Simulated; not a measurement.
# Single-point calculation, with input and output: Li2MnN2

Li2MnN2 (10 atoms in the cell), computed with DFT PBEsol, scalar-relativistic, plane waves, PAW, spin-polarised.

The structure derives from a Materials Project entry. It belongs to a series of runs on one base structure; here: antiferromagnetic, doubled cell, propagation vector (0, 0, 1/2). Figures and captions count atoms from 1; the log counts them from 0 in places.

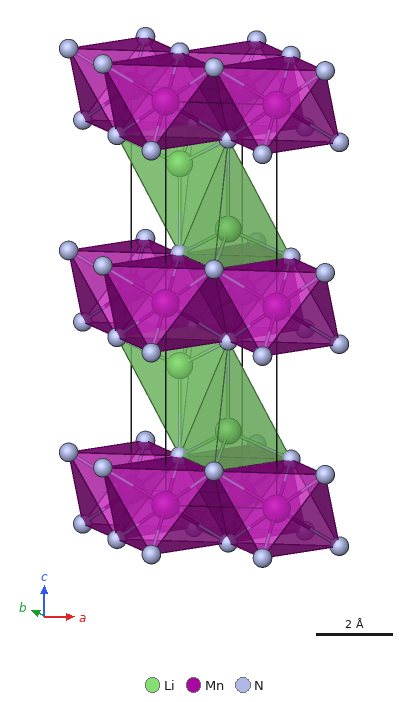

The structure (polyhedral view of the cell of the calculation, seen slightly off an axis; polyhedra are completed across the faces of the cell).

## Input file
```yaml
crystal:
  lattice:
    - [3.0263108743, 0.0, 0.0]
    - [-1.5131554371, 2.6208620969, 0.0]
    - [0.0, 0.0, 10.8464300088]
  atoms:
    - { symbol: Li, position: [0.6666666667, 0.3333333333, 0.1768685] }
    - { symbol: Li, position: [0.3333333333, 0.6666666667, 0.3231315] }
    - { symbol: Mn, position: [0.0, 0.0, 0.0], spin: 4.0 }
    - { symbol: "N", position: [0.6666666667, 0.3333333333, 0.4003405] }
    - { symbol: "N", position: [0.3333333333, 0.6666666667, 0.0996595] }
    - { symbol: Li, position: [0.6666666667, 0.3333333333, 0.6768685] }
    - { symbol: Li, position: [0.3333333333, 0.6666666667, 0.8231315] }
    - { symbol: Mn, position: [0.0, 0.0, 0.5], spin: -4.0 }
    - { symbol: "N", position: [0.6666666667, 0.3333333333, 0.9003405] }
    - { symbol: "N", position: [0.3333333333, 0.6666666667, 0.5996595] }
basis:
  ecutwfc: 420
kpoints:
  mp_grid: { grid: [12, 12, 4] }
hamiltonian:
  xc: pbesol
scf:
  occupations: { method: gaussian, width: 0.02 }
output:
  forces: true
  stress: true
  eigenvalues: true
  populations: true
magnetization:
  spin_polarized: true
```

Run on 1 thread of Arm Neoverse V1, 24 GiB of memory available, shared host.

Launched with:
```bash
dft run input.yaml --threads 1 --pin off --max-ram 2560MiB --backend cpu --events-out ev --progress --plain --runs-dir out
```

## What the program printed
```
Engine: dft, aarch64-unknown-linux-gnu
Pseudopotentials: kind: paw
Pseudopotential: Li, paw, valence charge 3, recommended cutoff 420 eV (normal), Li.paw
Pseudopotential: Mn, paw, valence charge 15, recommended cutoff 420 eV (normal), Mn.paw
Pseudopotential: N, paw, valence charge 5, recommended cutoff 420 eV (normal), N.paw
Functional definition: PBEsol
  exchange = pbesol_x
  correlation = pbesol_c
Crystal: 10 atoms, lattice volume = 86.029 Å³
Basis set: ecut = 420 eV, 1669 PW (Γ), exchange–correlation on 48×48×150 points (8 copies of the dense FFT grid, shifted against one another)
Bands: 45, of which v1, the nominal top of the filled ones, is band 31 counted from 1 (30 counted from 0)
Symmetry: 12 space group operations
Space group: P-3m1 (ITA 164), of the structure as read, at distance tolerance 4.4e-5 Å
Magnetic group: BNS 164.90 (UNI 1320), of the structure as read, at distance tolerance 4.4e-5 Å
k-points: 69 of 576
Non-local potential: Li, projectors of the file, l = 0: 3, l = 1: 2, l = 2: 1
Non-local potential: Mn, projectors of the file, l = 0: 3, l = 1: 2, l = 2: 3, l = 3: 1
Non-local potential: N, projectors of the file, l = 0: 2, l = 1: 2, l = 2: 1
PAW form: soft (Blöchl's): semilocal exchange-correlation on the pseudo side does not see the compensation charge
PAW frozen core: Mn, regenerated for the run's functional, and the local potential with it (the file was generated under x = pbe(κ = 0.804, μ = 0.2195149727645171), c = pbe(β = 0.06672455060314922))
PAW frozen core: N, regenerated for the run's functional, and the local potential with it (the file was generated under x = pbe(κ = 0.804, μ = 0.2195149727645171), c = pbe(β = 0.06672455060314922))
PAW one-centre angular grid: Li, 110 points (default); XC on 64 Gauss nodes
PAW one-centre angular grid: Mn, 590 points (default); XC on 64 Gauss nodes
PAW one-centre angular grid: N, 110 points (default); XC on 64 Gauss nodes
Initial density: superposition of atomic densities (chi_scale 0.1, normalization cell, long waves kept (reshape's long-wave potential 0.09 eV rms))
Starting moments: Σ|m| = 8 μB on 2 of 10 sites
Starting magnetic order: antiferromagnet; a translation exchanges its spin sublattices: spin-degenerate at every k-point
Initial wavefunctions: pseudopotential atomic-orbital guess
Functional: x = pbesol(κ = 0.804, μ = 0.12345679012345678), c = pbesol(β = 0.046)
the translation (0, 0, 0.5) carries every atom to within crystal.symmetry.tolerance of an atom of its element with the starting moment reversed, but both spin channels are solved: the dense FFT box has an odd point count along it
SCF iter   1: F=—  HF=-10070.161049 eV  |F-HF|=—  |Δ(HF+E_count)|=         —  Δρ=5.45e-2 (↑5.45e-2 ↓5.45e-2)  dr2=4.65e0  dr2_m=1.55e0  M=0.000 μB ∫|m|=6.273 μB  β_m=0.30  ethr=3.10e-3  ⟨swp⟩=5.3  Hψ=21645  notcnv=0  defer=114
Mixer restart at iter 1: flushing history
preconditioner: auto → Resta (q_TF=auto, 2.583 Å⁻¹)  ε∞=6.4  [insulator: Δε(μ)=0.874 eV  Ē_g=10.641 eV  σ=0.020 eV  W_gap=1.00  n_scr=26 (ndim 8)  ℏωp=24.7 eV  f_vac=0.000  D(μ)=0.00/eV (n_scr^D=0)  ε∞_Penn≈6.4]
spin=Collinear: Resta preconditioning applied to the charge; magnetization (m = ρ↑ − ρ↓) channel mixes plain (no charge-response kernel on spin).
SCF iter   2: F=—  HF=-10068.329750 eV  |F-HF|=—  |Δ(HF+E_count)|=    1.83e0  Δρ=3.46e-2 (↑3.46e-2 ↓3.46e-2)  dr2=1.09e0  dr2_m=6.59e-1  M=0.000 μB ∫|m|=6.288 μB  β_m=0.46  ethr=3.10e-3  ⟨swp⟩=2.0  Hψ=8658  notcnv=0  defer=690
SCF iter   3: F=—  HF=-10068.252074 eV  |F-HF|=—  |Δ(HF+E_count)|=   7.77e-2  Δρ=1.61e-2 (↑1.61e-2 ↓1.61e-2)  dr2=1.58e-1  dr2_m=1.54e-1  M=0.000 μB ∫|m|=6.189 μB  β_m=0.58  ethr=1.76e-3  ⟨swp⟩=2.1  Hψ=9598  notcnv=0  defer=690
SCF iter   4: F=—  HF=-10068.433171 eV  |F-HF|=—  |Δ(HF+E_count)|=   1.81e-1  Δρ=5.13e-3 (↑5.13e-3 ↓5.13e-3)  dr2=9.16e-2  dr2_m=8.60e-3  M=0.000 μB ∫|m|=6.119 μB  β_m=0.76  ethr=2.55e-4  ⟨swp⟩=2.3  Hψ=11143  notcnv=0  defer=690
SCF iter   5: F=—  HF=-10068.441670 eV  |F-HF|=—  |Δ(HF+E_count)|=   8.50e-3  Δρ=2.03e-3 (↑2.03e-3 ↓2.03e-3)  dr2=5.33e-3  dr2_m=9.77e-4  M=0.000 μB ∫|m|=6.087 μB  β_m=0.78  ethr=1.48e-4  ⟨swp⟩=2.2  Hψ=9275  notcnv=0  defer=690
SCF iter   6: F=—  HF=-10068.441954 eV  |F-HF|=—  |Δ(HF+E_count)|=   2.84e-4  Δρ=1.13e-3 (↑1.13e-3 ↓1.13e-3)  dr2=3.85e-3  dr2_m=1.49e-5  M=0.000 μB ∫|m|=6.085 μB  β_m=0.89  ethr=8.60e-6  ⟨swp⟩=2.2  Hψ=10765  notcnv=0  defer=690
SCF iter   7: F=—  HF=-10068.442800 eV  |F-HF|=—  |Δ(HF+E_count)|=   8.46e-4  Δρ=2.81e-4 (↑2.80e-4 ↓2.81e-4)  dr2=2.73e-4  dr2_m=6.80e-6  M=0.000 μB ∫|m|=6.088 μB  β_m=0.94  ethr=6.21e-6  ⟨swp⟩=2.0  Hψ=9456  notcnv=0  defer=690
SCF iter   8: F=—  HF=-10068.442836 eV  |F-HF|=—  |Δ(HF+E_count)|=   3.65e-5  Δρ=3.27e-5 (↑3.17e-5 ↓3.27e-5)  dr2=3.27e-6  dr2_m=2.26e-7  M=0.000 μB ∫|m|=6.087 μB  β_m=0.97  ethr=4.40e-7  ⟨swp⟩=2.0  Hψ=7698  notcnv=0  defer=690
SCF iter   9: F=—  HF=-10068.442841 eV  |F-HF|=—  |Δ(HF+E_count)|=   4.80e-6  Δρ=1.23e-5 (↑1.23e-5 ↓8.07e-6)  dr2=2.47e-7  dr2_m=3.77e-8  M=0.000 μB ∫|m|=6.087 μB  β_m=0.99  ethr=5.28e-9  ⟨swp⟩=2.0  Hψ=9205  notcnv=0  defer=690
SCF iter  10: F=—  HF=-10068.442841 eV  |F-HF|=—  |Δ(HF+E_count)|=   4.80e-8  Δρ=8.44e-6 (↑7.50e-6 ↓8.44e-6)  dr2=1.80e-7  dr2_m=3.17e-9  M=0.000 μB ∫|m|=6.087 μB  β_m=0.78  ethr=3.98e-10  ⟨swp⟩=2.1  Hψ=9317  notcnv=0  defer=690
SCF iter  11: F=—  HF=-10068.442841 eV  |F-HF|=—  |Δ(HF+E_count)|=   2.05e-8  Δρ=2.20e-6 (↑2.17e-6 ↓2.20e-6)  dr2=1.09e-8  dr2_m=4.82e-10  M=0.000 μB ∫|m|=6.087 μB  β_m=0.72  ethr=2.90e-10  ⟨swp⟩=2.0  Hψ=9945  notcnv=0  defer=690
SCF iter  12: F=-10068.442841 eV  HF=-10068.442841 eV  |F-HF|=1.51e-9  |Δ(HF+E_count)|=   1.25e-9  Δρ=8.06e-7 (↑8.06e-7 ↓6.27e-7)  dr2=1.83e-9  dr2_m=8.69e-11  M=0.000 μB ∫|m|=6.087 μB  ethr=1.77e-11  ⟨swp⟩=8.9  Hψ=23625  notcnv=0
SCF 1 converged in 12 iterations: F = -10068.442841 eV  dr2 = 1.83e-9
  greatest PAW one-centre occupation: 1.000 electrons in one spin orbital (limit 2), on the Li atom at site 5 (counted from 0), in its partial waves of l = 0
```

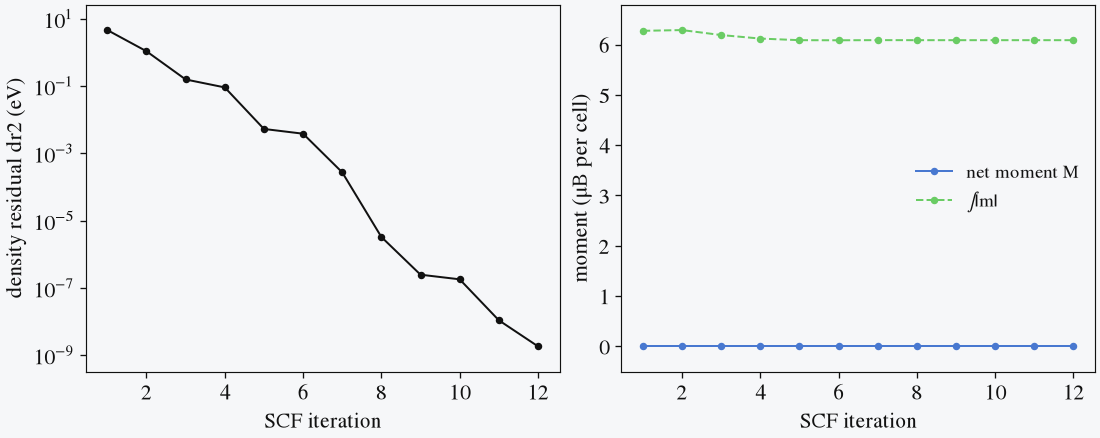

Convergence of the self-consistent field: density residual dr2 and magnetic moment against the SCF iteration. The residual falls at every step. The net moment stays at 0.0 μB per cell.

```
SCF converged after 12 iterations
Magnetization: 0.0000 μB (31.0000 up, 31.0000 down)
Absolute magnetization: 6.0866 μB (∫|ρ↑−ρ↓|, with the PAW one-centre terms)
Spin contamination: 3.0894 ħ² per cell (⟨S²⟩ above its minimum at these occupations)
Per-site moments (μB) at R_I (Å): [(-0.004807111150147213, 0.799245935190621), (0.0048070862972387895, 0.7992459351906208), (2.5458209314326705, 0.8475148500947022), (-0.03132055044950582, 0.7992459351906208), (0.03132108735630522, 0.799245935190621), (0.004807086297238993, 0.7992459351906209), (-0.004807111150147168, 0.7992459351906207), (-2.545821368577408, 0.8475148500947022), (0.03132108735630534, 0.7992459351906207), (-0.031320550449505845, 0.7992459351906209)]
Free energy (F): -10068.442841 eV
Harris-Foulkes:  -10068.442841 eV  (|F-HF|=1.51e-9)
Internal energy: -10068.442841 eV  (E = F + TS)
E sigma→0 (E₀):  -10068.442841 eV
Fermi energy:    9.595017 eV
--- Per-component energies (eV) ---
  E_band       = -867.347790
  E_kinetic    = 1212.851525
  E_local      = -6652.205409  (includes V_loc(G=0)·N_el)
  E_nonlocal   = 530.261002
  E_hartree    = 2698.973786
  E_xc         = -508.792973
  E_vxc        = -652.746965  (∫ρ·V_xc dr)
  E_paw        = -3100.600749  (= ΣΔE_a)
  E_vpaw       = -703.452442  (= ΣTr[D̂ρ^β])
  E_aug_tail   = 0.000321  (compensation charges beyond the density's cutoff)
  E_ewald      = -4249.382040
  E_core_change = 0.451696  (= ΣΔE_core)
  E_smearing   = -0.000000  (= −TS)
  E_closure    = 0.000000  (closes the sum)
  Σ components = -10068.442841   (vs F -10068.442841, Δ=0.00e0)
--- Forces (eV/Å), atoms counted from 1 ---
  atom   1  Li    -0.00000000    -0.00000000    -0.10298094
  atom   2  Li     0.00000000     0.00000000     0.10298073
  atom   3  Mn    -0.00000000    -0.00000000     0.00000000
  atom   4  N      0.00000000     0.00000000     0.33298556
  atom   5  N     -0.00000000    -0.00000000    -0.33297863
  atom   6  Li    -0.00000000    -0.00000000    -0.10298073
  atom   7  Li     0.00000000     0.00000000     0.10298094
  atom   8  Mn     0.00000000     0.00000000     0.00000000
  atom   9  N      0.00000000     0.00000000     0.33297863
  atom  10  N     -0.00000000    -0.00000000    -0.33298556
  max |Σ_I F_I| component: 5.55e-17 eV/Å
--- Stress (GPa, compression-positive) ---
       -7.822507      -0.000000       0.000000
        0.000000      -7.822507      -0.000000
        0.000000      -0.000000      -6.142380
  P = ⅓ Tr σ = -7.2625 GPa (-72.625 kbar)
--- Band table (eV; the first three rows and the last of 138) ---
  k-point 0 ↑: bands = ["-71.6427", "-68.5518", "-40.4871", "-40.4248", "-40.4248", "-37.4673", "-37.3947", "-37.3947", "-34.7110", "-34.7081", "-34.5690", "-34.5663", "-5.8441", "-5.6725", "-3.8510", "-3.6975", "3.6200", "4.7596", "4.8808", "4.8808", "5.9681", "5.9681", "6.9395", "7.0941", "7.0941", "8.4240", "8.9578", "9.0575", "9.0575", "9.1860", "9.1860", "9.9691", "9.9691", "10.9470", "11.9278", "11.9278", "13.1618", "13.1618", "13.5551", "14.2944", "17.2313", "17.7721", "18.0399", "18.7684", "21.5896"]
  k-point 1 ↑: bands = ["-71.6427", "-68.5518", "-40.4871", "-40.4248", "-40.4248", "-37.4673", "-37.3947", "-37.3947", "-34.7106", "-34.7084", "-34.5686", "-34.5667", "-5.8434", "-5.6735", "-3.8402", "-3.7086", "3.6860", "4.6156", "4.8809", "4.8809", "5.9680", "5.9680", "7.0941", "7.0941", "7.1803", "8.2552", "8.9187", "9.0665", "9.0665", "9.1760", "9.1760", "9.9693", "9.9693", "10.9855", "11.9298", "11.9298", "13.1602", "13.1602", "13.6604", "14.1878", "17.2470", "17.6846", "18.1609", "18.7204", "21.6252"]
  k-point 2 ↑: bands = ["-71.6427", "-68.5518", "-40.4871", "-40.4248", "-40.4248", "-37.4673", "-37.3946", "-37.3946", "-34.7100", "-34.7090", "-34.5679", "-34.5673", "-5.8427", "-5.6746", "-3.8271", "-3.7218", "3.7717", "4.4611", "4.8810", "4.8810", "5.9680", "5.9680", "7.0941", "7.0941", "7.5556", "7.9321", "8.8925", "9.0777", "9.0777", "9.1647", "9.1647", "9.9694", "9.9694", "11.0208", "11.9320", "11.9320", "13.1586", "13.1586", "13.8736", "13.9733", "17.2795", "17.5927", "18.3013", "18.6399", "21.6751"]
  k-point 68 ↓: bands = ["-71.6337", "-68.5416", "-40.4811", "-40.4811", "-40.4723", "-37.4609", "-37.4609", "-37.4476", "-34.6182", "-34.6182", "-34.6095", "-34.6095", "-3.8652", "-3.8652", "-3.7308", "-3.7308", "4.2482", "4.2482", "4.3118", "4.6869", "4.9623", "4.9623", "6.0465", "6.0465", "6.1431", "6.2900", "6.7620", "6.7620", "7.4416", "8.5795", "8.5795", "10.4519", "11.1683", "11.1683", "11.3836", "11.3836", "12.7535", "12.7535", "14.8929", "15.0093", "18.2048", "18.2048", "18.3127", "18.3127", "21.5637"]
--- Löwdin populations: 10 sites ---
  site symbol       q [e]    m [muB]
     0     Li      2.3142     0.0021
     1     Li      2.3142    -0.0021
     2     Mn     13.9116     2.8354
     3      N      6.0994    -0.0584
     4      N      6.0994     0.0584
     5     Li      2.3142    -0.0021
     6     Li      2.3142     0.0021
     7     Mn     13.9116    -2.8354
     8      N      6.0994     0.0584
     9      N      6.0994    -0.0584
  spilling = 0.008424 (of n_electrons = 62.000000)
```

## File populations.tsv
```
# site	symbol	l	j	q_up	q_dn
# orbitals = lowdin
# n_electrons = 62.000000
# spilling = 0.008424
0	Li	0_1S	-	0.965162	0.965131
0	Li	0_2S	-	0.193010	0.190921
1	Li	0_1S	-	0.965131	0.965162
1	Li	0_2S	-	0.190921	0.193010
2	Mn	0_3S	-	0.998139	0.998226
2	Mn	0_4S	-	0.250042	0.214833
2	Mn	1_3P	-	2.997405	2.996521
2	Mn	2_3D	-	4.127886	1.328523
3	N	0_2S	-	0.830221	0.835154
3	N	1_2P	-	2.190306	2.243733
4	N	0_2S	-	0.835154	0.830221
4	N	1_2P	-	2.243733	2.190305
5	Li	0_1S	-	0.965131	0.965162
5	Li	0_2S	-	0.190921	0.193010
6	Li	0_1S	-	0.965162	0.965131
6	Li	0_2S	-	0.193010	0.190921
7	Mn	0_3S	-	0.998226	0.998139
7	Mn	0_4S	-	0.214833	0.250042
7	Mn	1_3P	-	2.996521	2.997405
7	Mn	2_3D	-	1.328520	4.127885
8	N	0_2S	-	0.835154	0.830221
8	N	1_2P	-	2.243733	2.190305
9	N	0_2S	-	0.830221	0.835154
9	N	1_2P	-	2.190306	2.243733
```

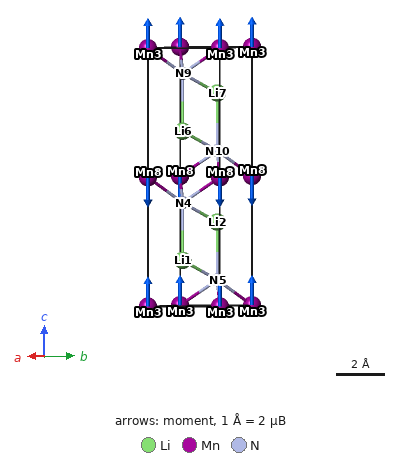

Magnetic moments of the sites as blue arrows (ball-and-stick view of the cell of the calculation, seen at an oblique angle; atoms are numbered from 1 in the order of the input); small moments hardly show. The run is collinear, so the axis drawn is arbitrary. Site moments: Mn8 (−2.55 μB); Mn3 (2.55 μB). They are counted near the atoms and needn't add up to the moment of the cell.

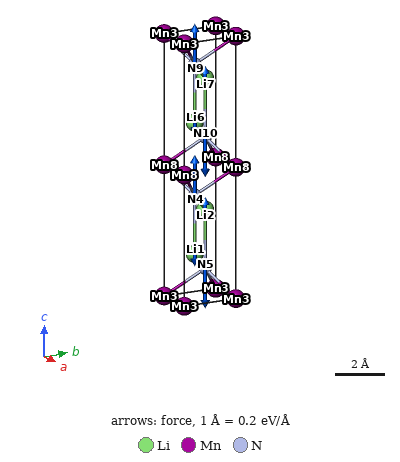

Forces on the atoms as blue arrows (ball-and-stick view of the cell of the calculation, seen slightly off an axis; atoms are numbered from 1 in the order of the input). The largest act on all 4 N atoms (0.33 eV/Å); all 4 Li atoms (0.10 eV/Å). The geometry is not a stationary point of this energy.

## Key numbers

```tsv
quantity	value
outcome	converged
space group (tolerance 0.01 Å)	P-3m1 (164)
electrons treated	62
free energy	−10068.4428 eV
Fermi energy	9.595 eV
gap on the k-point mesh	0.51 eV
net moment of the cell	0.00 μB
integrated absolute moment	6.09 μB
pressure	−7.26 GPa
largest force (length of the vector)	0.333 eV/Å
wall time	56 s
peak memory	0.65 GiB
```

## Remarks

Semilocal DFT without U tends to delocalise the d electrons of such compounds and to underestimate the gap. The cell is under a tension of 7.3 GPa at this level, so it is not at its equilibrium volume.
